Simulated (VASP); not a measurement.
# TiSi2: Ti into a neighbouring Si vacancy, part 4 of 4

How hard is this move in TiSi2: Ti into a neighbouring Si vacancy? Both ends are relaxed first, then a band of images between them. The start is a computed cell from the Materials Project.

VASP 6.6.1; PBE; plane waves and PAW (Ti, Si).

So far. Step 3 (Relax the start): The run ended after 16 ionic steps, 0.635 eV below its first step, once the forces on the free atoms met EDIFFG = -0.05. Step 4 (Relax the end): The run ended after 16 ionic steps, 0.734 eV below its first step, once the forces on the free atoms met EDIFFG = -0.05.

### 5. Nudged elastic band

Images on a straight line between the ends relax across the path, while springs keep them spaced along it.

Contents of INCAR:

```
SYSTEM = Ti9Si14
PREC = Normal
ENCUT = 280
EDIFF = 1E-05
NELM = 120
ISMEAR = 1
SIGMA = 0.15
LREAL = Auto
ALGO = Fast
GGA = PE
NBANDS = 69
LASPH = .TRUE.
LWAVE = .FALSE.
LCHARG = .FALSE.
IMAGES = 3
SPRING = -5
IBRION = 1
POTIM = 0.3
NSW = 60
EDIFFG = -0.05
ISYM = 0
ISIF = 0
```

Contents of POSCAR:

```
Ti9Si14
1.0
    0.0000000000      4.1203740922      4.3006266949
    4.7837420174      0.0000000000      8.6012533898
    4.7837420174      8.2407481844      0.0000000000
Ti Si
9 14
Direct
    0.7702821583      0.3664740980      0.3676306256
    0.7527995551      0.3782184904      0.8725257599
    0.7399719151      0.8800547900      0.3681117735
    0.7579101156      0.8626185790      0.8616867194
    0.5000303917      0.2607003906      0.2573240221
    0.5015213451      0.2493297087      0.7470512636
    0.5023828932      0.7540034712      0.2437079188
    0.5185517571      0.7429618304      0.7454936712
    0.7715637337      0.0711625633      0.9690034599
    0.3836299538      0.0484369330      0.7102286213
    0.4091178944      0.5517810887      0.2016075132
    0.4213371672      0.5408306944      0.6995267408
    0.1092670930      0.1962330494      0.0371877637
    0.0906480465      0.2064460282      0.5383041435
    0.0749719237      0.7184107131      0.0352066355
    0.0900181347      0.7115468937      0.5357892856
    0.1826101510      0.4121569219      0.0792937940
    0.1708172326      0.4201883506      0.5792680338
    0.1669141581      0.9193581409      0.0855483900
    0.1562764344      0.9271689927      0.5906399656
    0.8295584426      0.0754761927      0.4305958617
    0.8344915621      0.5848898814      0.4166036008
    0.8527235355      0.5742696274      0.9168656391
```

Contents of KPOINTS:

```
Automatic mesh
0
Gamma
5 5 5
0 0 0
```

Contents of 00/POSCAR:

```
Ti9Si14
1.0
    0.0000000000      4.1203740922      4.3006266949
    4.7837420174      0.0000000000      8.6012533898
    4.7837420174      8.2407481844      0.0000000000
Ti Si
9 14
Direct
    0.7702821583      0.3664740980      0.3676306256
    0.7527995551      0.3782184904      0.8725257599
    0.7399719151      0.8800547900      0.3681117735
    0.7579101156      0.8626185790      0.8616867194
    0.5000303917      0.2607003906      0.2573240221
    0.5015213451      0.2493297087      0.7470512636
    0.5023828932      0.7540034712      0.2437079188
    0.5185517571      0.7429618304      0.7454936712
    0.7715637337      0.0711625633      0.9690034599
    0.3836299538      0.0484369330      0.7102286213
    0.4091178944      0.5517810887      0.2016075132
    0.4213371672      0.5408306944      0.6995267408
    0.1092670930      0.1962330494      0.0371877637
    0.0906480465      0.2064460282      0.5383041435
    0.0749719237      0.7184107131      0.0352066355
    0.0900181347      0.7115468937      0.5357892856
    0.1826101510      0.4121569219      0.0792937940
    0.1708172326      0.4201883506      0.5792680338
    0.1669141581      0.9193581409      0.0855483900
    0.1562764344      0.9271689927      0.5906399656
    0.8295584426      0.0754761927      0.4305958617
    0.8344915621      0.5848898814      0.4166036008
    0.8527235355      0.5742696274      0.9168656391
```

Contents of 01/POSCAR:

```
Ti9Si14
1.0
    0.0000000000      4.1203740922      4.3006266949
    4.7837420174      0.0000000000      8.6012533898
    4.7837420174      8.2407481844      0.0000000000
Ti Si
9 14
Direct
    0.7601506493      0.3702743790      0.3707828773
    0.7510865495      0.3763038815      0.8749086261
    0.7416275734      0.8788812754      0.3707525827
    0.7554503556      0.8629494019      0.8633980034
    0.4975375116      0.2610131661      0.2590595071
    0.5032150761      0.2481551424      0.7497167835
    0.5005842211      0.7521526292      0.2460982673
    0.5084474205      0.7467826149      0.7486543291
    0.6983164552      0.0667233352      1.0156598632
    0.3924759222      0.0486352182      0.7063903501
    0.4055996627      0.5514735694      0.2034514462
    0.4194167068      0.5405654535      0.7019782928
    0.1021929772      0.1985355697      0.0379352154
    0.0909570844      0.2041752806      0.5375166162
    0.0727566156      0.7168826844      0.0379675460
    0.0868981158      0.7098032974      0.5384291072
    0.1802515200      0.4107022167      0.0821209454
    0.1676999178      0.4184046235      0.5819716375
    0.1599486683      0.9215965264      0.0862427649
    0.1565761770      0.9249068995      0.5898757205
    0.8385811772      0.0756549790      0.4267452425
    0.8325461588      0.5846251462      0.4190472219
    0.8493903384      0.5738839093      0.9187415538
```

Contents of 02/POSCAR:

```
Ti9Si14
1.0
    0.0000000000      4.1203740922      4.3006266949
    4.7837420174      0.0000000000      8.6012533898
    4.7837420174      8.2407481844      0.0000000000
Ti Si
9 14
Direct
    0.7500191403      0.3740746599      0.3739351290
    0.7493735438      0.3743892726      0.8772914924
    0.7432832317      0.8777077609      0.3733933920
    0.7529905957      0.8632802248      0.8651092874
    0.4950446315      0.2613259416      0.2607949920
    0.5049088071      0.2469805760      0.7523823034
    0.4987855490      0.7503017872      0.2484886158
    0.4983430839      0.7506033994      0.7518149869
    0.6250691766      0.0622841072      1.0623162665
    0.4013218906      0.0488335034      0.7025520789
    0.4020814310      0.5511660502      0.2052953793
    0.4174962463      0.5403002126      0.7044298447
    0.0951188614      0.2008380900      0.0386826671
    0.0912661224      0.2019045330      0.5367290888
    0.0705413075      0.7153546556      0.0407284564
    0.0837780969      0.7080597010      0.5410689287
    0.1778928889      0.4092475116      0.0849480968
    0.1645826030      0.4166208965      0.5846752412
    0.1529831785      0.9238349119      0.0869371398
    0.1568759196      0.9226448064      0.5891114754
    0.8476039117      0.0758337652      0.4228946233
    0.8306007554      0.5843604110      0.4214908430
    0.8460571414      0.5734981912      0.9206174685
```

Contents of 03/POSCAR:

```
Ti9Si14
1.0
    0.0000000000      4.1203740922      4.3006266949
    4.7837420174      0.0000000000      8.6012533898
    4.7837420174      8.2407481844      0.0000000000
Ti Si
9 14
Direct
    0.7398876312      0.3778749408      0.3770873808
    0.7476605382      0.3724746637      0.8796743586
    0.7449388900      0.8765342464      0.3760342012
    0.7505308358      0.8636110478      0.8668205713
    0.4925517514      0.2616387172      0.2625304770
    0.5066025380      0.2458060097      0.7550478233
    0.4969868768      0.7484509453      0.2508789642
    0.4882387473      0.7544241839      0.7549756448
    0.5518218980      0.0578448792      1.1089726698
    0.4101678591      0.0490317887      0.6987138077
    0.3985631992      0.5508585310      0.2071393124
    0.4155757858      0.5400349717      0.7068813966
    0.0880447457      0.2031406104      0.0394301188
    0.0915751603      0.1996337853      0.5359415615
    0.0683259994      0.7138266269      0.0434893668
    0.0806580781      0.7063161046      0.5437087502
    0.1755342579      0.4077928064      0.0877752482
    0.1614652881      0.4148371695      0.5873788448
    0.1460176887      0.9260732974      0.0876315147
    0.1571756621      0.9203827132      0.5883472302
    0.8566266462      0.0760125514      0.4190440041
    0.8286553520      0.5840956757      0.4239344641
    0.8427239443      0.5731124730      0.9224933832
```

Contents of 04/POSCAR:

```
Ti9Si14
1.0
    0.0000000000      4.1203740922      4.3006266949
    4.7837420174      0.0000000000      8.6012533898
    4.7837420174      8.2407481844      0.0000000000
Ti Si
9 14
Direct
    0.7297561222      0.3816752218      0.3802396325
    0.7459475326      0.3705600548      0.8820572248
    0.7465945483      0.8753607318      0.3786750104
    0.7480710758      0.8639418707      0.8685318553
    0.4900588713      0.2619514927      0.2642659620
    0.5082962690      0.2446314434      0.7577133432
    0.4951882047      0.7466001033      0.2532693127
    0.4781344107      0.7582449684      0.7581363027
    0.4785746195      0.0534056511      1.1556290731
    0.4190138275      0.0492300739      0.6948755365
    0.3950449675      0.5505510117      0.2089832454
    0.4136553254      0.5397697308      0.7093329486
    0.0809706299      0.2054431307      0.0401775705
    0.0918841982      0.1973630377      0.5351540342
    0.0661106913      0.7122985982      0.0462502773
    0.0775380592      0.7045725083      0.5463485718
    0.1731756268      0.4063381012      0.0906023996
    0.1583479733      0.4130534424      0.5900824485
    0.1390521989      0.9283116829      0.0883258896
    0.1574754047      0.9181206200      0.5875829851
    0.8656493808      0.0761913377      0.4151933849
    0.8267099487      0.5838309405      0.4263780852
    0.8393907472      0.5727267549      0.9243692979
```

The projector-augmented-wave data sets are Ti and Si (PBE family, release 64).

Command:

```bash
$ mpirun -np 3 vasp_std
```

Output:

```text
[banner, memory and clock lines left out]
running    3 mpi-ranks, on    1 nodes
 each image running on    1 cores
 distrk:  each k-point on    1 cores,    1 groups
 distr:  one band on    1 cores,    1 groups

 POSCAR found type information on POSCAR TiSi
 01/POSCAR found :  2 types and      23 ions
 LDA part: xc-table for (Slater+PW92), standard interpolation
 POSCAR found type information on POSCAR TiSi
 00/POSCAR found :  2 types and      23 ions
 POSCAR found type information on POSCAR TiSi
 04/POSCAR found :  2 types and      23 ions
 POSCAR, INCAR and KPOINTS ok, starting setup
 FFT: planning ... GRIDC
 FFT: planning ... GRID_SOFT
 FFT: planning ... GRID
 WAVECAR not read
 entering main loop
       N       E                     dE             d eps       ncg     rms          rms(c)
DAV:   1     0.356140022845E+03    0.35614E+03   -0.20679E+04  8694   0.708E+02
DAV:   2    -0.110686178511E+03   -0.46683E+03   -0.44264E+03  8694   0.215E+02
DAV:   3    -0.170728656638E+03   -0.60042E+02   -0.56848E+02 12116   0.718E+01
DAV:   4    -0.173055870312E+03   -0.23272E+01   -0.23017E+01 11260   0.149E+01
DAV:   5    -0.173101945779E+03   -0.46075E-01   -0.46004E-01 11236   0.218E+00    0.475E+01
RMM:   6    -0.157849329409E+03    0.15253E+02   -0.11171E+02  8695   0.375E+01    0.115E+01
RMM:   7    -0.160770371553E+03   -0.29210E+01   -0.28765E+01  9010   0.156E+01    0.147E+01
RMM:   8    -0.156621347641E+03    0.41490E+01   -0.69815E+00  8694   0.984E+00    0.962E+00
RMM:   9    -0.156261086347E+03    0.36026E+00   -0.27932E+00  8851   0.485E+00    0.768E+00
RMM:  10    -0.156389825323E+03   -0.12874E+00   -0.27219E+00  9016   0.455E+00    0.387E+00
RMM:  11    -0.156218518760E+03    0.17131E+00   -0.13464E+00  8783   0.466E+00    0.241E+00
RMM:  12    -0.156164215306E+03    0.54303E-01   -0.32798E-01  8813   0.161E+00    0.151E+00
RMM:  13    -0.156146627905E+03    0.17587E-01   -0.10539E-01  9191   0.832E-01    0.101E+00
RMM:  14    -0.156141057931E+03    0.55700E-02   -0.17796E-02  8995   0.391E-01    0.840E-01
RMM:  15    -0.156137074461E+03    0.39835E-02   -0.26851E-02  8694   0.516E-01    0.608E-01
RMM:  16    -0.156133976503E+03    0.30980E-02   -0.17951E-02  8840   0.367E-01    0.179E-01
RMM:  17    -0.156134283790E+03   -0.30729E-03   -0.69624E-03  9364   0.185E-01    0.151E-01
RMM:  18    -0.156134176757E+03    0.10703E-03   -0.60622E-04  8774   0.853E-02    0.958E-02
RMM:  19    -0.156134175622E+03    0.11350E-05   -0.25833E-04  9056   0.415E-02    0.544E-02
RMM:  20    -0.156134171077E+03    0.45448E-05   -0.94557E-05  7841   0.337E-02
   1 F= -.15613417E+03 E0= -.15613373E+03  d E =-.156134E+03
 BRION: g(F)=  0.365E-01 g(S)=  0.000E+00
 bond charge predicted
       N       E                     dE             d eps       ncg     rms          rms(c)
DAV:   1    -0.156142724968E+03   -0.85493E-02   -0.11935E-01 10166   0.946E-01    0.122E-01
RMM:   2    -0.156143549507E+03   -0.82454E-03   -0.65806E-03  8694   0.334E-01    0.218E-01
RMM:   3    -0.156142970934E+03    0.57857E-03   -0.14096E-03  8694   0.159E-01    0.726E-02
RMM:   4    -0.156142978680E+03   -0.77458E-05   -0.46952E-04  8972   0.728E-02    0.714E-02
RMM:   5    -0.156142903436E+03    0.75244E-04   -0.19370E-04  8664   0.550E-02    0.239E-02
RMM:   6    -0.156142909257E+03   -0.58204E-05   -0.87340E-05  8464   0.309E-02
   2 F= -.15614291E+03 E0= -.15614246E+03  d E =-.873818E-02
[...]
3 F= -.15615272E+03 E0= -.15615225E+03  d E =-.980888E-02
[...]
4 F= -.15615494E+03 E0= -.15615445E+03  d E =-.222264E-02
[...]
5 F= -.15615739E+03 E0= -.15615687E+03  d E =-.244900E-02
 BRION: g(F)=  0.931E-03 g(S)=  0.000E+00 retain N=  1 mean eig= 4.73
 eig:   4.726
 bond charge predicted
       N       E                     dE             d eps       ncg     rms          rms(c)
DAV:   1    -0.156158040353E+03   -0.65742E-03   -0.14067E-02  9596   0.334E-01    0.371E-02
RMM:   2    -0.156158118985E+03   -0.78632E-04   -0.67607E-04  8694   0.107E-01    0.669E-02
RMM:   3    -0.156158058800E+03    0.60185E-04   -0.15126E-04  8694   0.542E-02    0.208E-02
RMM:   4    -0.156158063012E+03   -0.42115E-05   -0.47484E-05  7748   0.229E-02
   6 F= -.15615806E+03 E0= -.15615754E+03  d E =-.673239E-03
 BRION: g(F)=  0.705E-03 g(S)=  0.000E+00 retain N=  1 mean eig= 5.80
 eig:   5.799
 reached required accuracy - stopping structural energy minimisation
```

The job ended after 22 min (3 MPI ranks of Intel Xeon Platinum 8259CL at 2.50GHz (Skylake/Cascade Lake), shared host; peak memory 1.3 GiB; 66 min of CPU time).

OUTCAR, selected parts (step 5):

```text
   NELECT =      92.0000    total number of electrons

  tangential force (eV/A)        -0.216152
  left and right image   0.439276  0.439161 A

  tangential force (eV/A)        -0.215948
  left and right image   0.440965  0.440961 A

 E-fermi :   7.0501

 k-point     1 :       0.0000    0.0000    0.0000
  band No.  band energies     occupation
    ...
     41       6.4630      2.00000
     42       6.4939      2.00000
     43       6.6254      2.00046
     44       6.7527      2.01689
     45       6.7865      2.03222
     46       7.1276      0.24196
     47       7.2854     -0.04907
     48       7.3171     -0.03043
     49       7.5359     -0.00005
     50       7.7544     -0.00000
    ...

 POSITION                                       TOTAL-FORCE (eV/Angst)
 -----------------------------------------------------------------------------------
      3.54993      6.18974      6.46023        -0.014175      0.014281     -0.009661
      5.98687     10.30942      6.45298         0.006699     -0.000545      0.001237
      5.97931      6.12152     10.75117         0.002937     -0.014484     -0.006520
      8.25344     10.23956     10.67916         0.005907      0.008810     -0.006662
      2.48398      4.18054      4.37315         0.005397      0.002196     -0.003595
      4.77459      8.24234      4.29142        -0.000554     -0.009488     -0.017337
      4.77782      4.08253      8.62930         0.008063     -0.006868      0.003874
      7.15280      8.26084      8.59807        -0.017038      0.015687     -0.005666
      0.38777      3.00400      3.57105        -0.103444     -0.038324      0.173766
      3.62176      7.41936      2.07441         0.033489      0.007415     -0.059904
      3.61119      3.35120      6.48369         0.001560      0.016218      0.006019
      5.93561      7.51970      6.45087        -0.004501      0.002859     -0.012108
      1.14093      0.74302      2.13505        -0.001998      0.029695     -0.006236
      3.54908      4.80738      2.14359         0.019001     -0.005762     -0.004612
      3.59880      0.64178      6.46685         0.018216     -0.000044      0.008421
      5.96742      4.79669      6.47454         0.014987     -0.002973      0.013257
      2.38072      1.39843      4.31508        -0.018501     -0.005560     -0.013162
      4.79529      5.48357      4.32176        -0.002972     -0.009899      0.000928
      4.81132      1.37929      8.62448        -0.007915      0.006488     -0.005799
      7.25957      5.51173      8.63090         0.017057      0.007459      0.009311
      2.41928      6.97781      4.25012         0.036651     -0.001031     -0.058020
      4.81395      6.88006      8.60763         0.000474     -0.013355     -0.004706
      7.13662     11.06900      8.58210         0.000660     -0.002772     -0.002825
 -----------------------------------------------------------------------------------
    total drift:                               -0.009974      0.015367      0.001242

  FREE ENERGIE OF THE ION-ELECTRON SYSTEM (eV)
  ---------------------------------------------------
  free  energy   TOTEN  =      -156.1580630115 eV

  energy  without entropy=     -156.1565011265  energy(sigma->0) =     -156.15754238

  tangential force (eV/A)        -0.217669
  left and right image   0.441681  0.441668 A

[... 6 parts as in an earlier step ...]

[... 8 further parts left out ...]
```

CONTCAR:

```
Ti9Si14
   1.00000000000000
     0.0000000000000000    4.1203740921999996    4.3006266949000000
     4.7837420173999998    0.0000000000000000    8.6012533898000001
     4.7837420173999998    8.2407481843999992    0.0000000000000000
  Ti              Si
     9    14
Direct
     0.7601120351474616    0.3710245343715749    0.3710582321254207
     0.7497641567910767    0.3753551742763311    0.8761475933699021
     0.7428660817287238    0.8785204309938033    0.3714020224449301
     0.7588247467051232    0.8621690483582007    0.8631403843854096
     0.4964790857428036    0.2601920201403414    0.2590618842875820
     0.5010366548200013    0.2484117871058561    0.7496751287832510
     0.4999063211555096    0.7533078655642951    0.2454547559681320
     0.5068382341902252    0.7462107365511820    0.7490194730655395
     0.6986476740062688    0.0658536548540815    0.0152062442207820
     0.3844043026617502    0.0489733828684880    0.7081240184600707
     0.4055820386415293    0.5510167339419323    0.2038714225629930
     0.4217071130905656    0.5391386166026032    0.7016489003986375
     0.0998884572443142    0.1982807829773832    0.0402201476098182
     0.0906801473144274    0.2038778089532871    0.5380274044555998
     0.0774308190913384    0.7131346165137938    0.0391633186452713
     0.0873761061861200    0.7090559468912387    0.5383816157918189
     0.1737076955208219    0.4148262934422952    0.0828425595352427
     0.1654643431483555    0.4197245008271758    0.5826894752263944
     0.1643097321623012    0.9205460101454548    0.0852199445325298
     0.1547352714496806    0.9260793258243480    0.5914705920144041
     0.8351441728328508    0.0765563015660252    0.4291724521257281
     0.8293091339607926    0.5860870347142183    0.4202279245412733
     0.8491288692201802    0.5732090007732928    0.9186388265275570
```

The path, image by image:

| image | path (A) | energy (eV) | Ti9: x, y, z (Å) |
| --- | --- | --- | --- |
| 0 | 0.000 | 0.0000 | 4.976, 11.164, 3.930 |
| 1 | 0.442 | 0.0702 | 5.172, 11.245, 3.571 |
| 2 | 0.883 | 0.1194 | 5.380, 11.329, 3.224 |
| 3 | 1.325 | 0.0719 | 5.590, 11.414, 2.877 |
| 4 | 1.766 | -0.0001 | 5.784, 11.495, 2.518 |

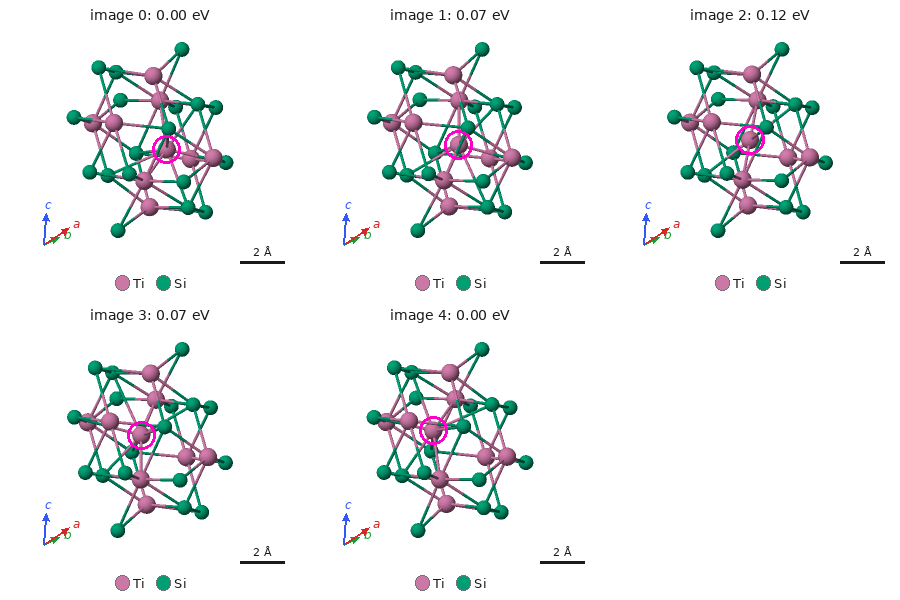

Images along the path; Ti9 is ringed.

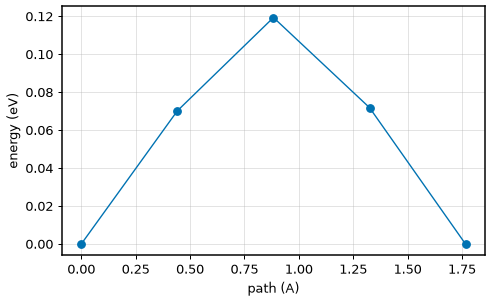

Energy along the path.

This step gave:

```
electronic steps                         : 50
path length                              : 1.766 Å
barrier                                  : 0.1194 eV
barrier in the reverse direction         : 0.1194 eV
barrier from a spline through the images : 0.1194 eV
reaction energy                          : -5.11e-5 eV
```

What the program prints for this run, and its count of cycles, belong to image 1; the force that counts for the threshold is the band's, across the path.

### 6. What came out

- hop: Ti into a neighbouring Si vacancy
- barrier: 0.119 eV
- barrier in the reverse direction: 0.119 eV
- barrier from a spline through the images: 0.119 eV
- reaction energy: -5.1e-5 eV
- path length: 1.77 Å

**Reading.** The barrier is 0.12 eV forwards and 0.12 eV backwards. With an attempt frequency of 10¹³ per second, taken as a typical value, this barrier gives about 10^11 hops a second at 300 K. Both ends are alike and an image sits at the midpoint, which is the saddle if the path is symmetric. The band met its force threshold after 6 steps. Cell and mesh are small and were not tested. The band started on a straight line, so other routes may lie lower.

[Lines on the potential files, build, host, timing and source positions are cut from VASP's logs without a mark.]

[Logs are printed without paths, hosts, clocks, repeated set-up lines and the standing remarks that a program may print on its own settings, such as how far it seeks lower states.]

[Hosts, paths, dates, database ids (printed as entryN), source tags and the programs' standing remarks are cut or masked in the printed files.]

[Runs that stopped without an error message from VASP are left out.]
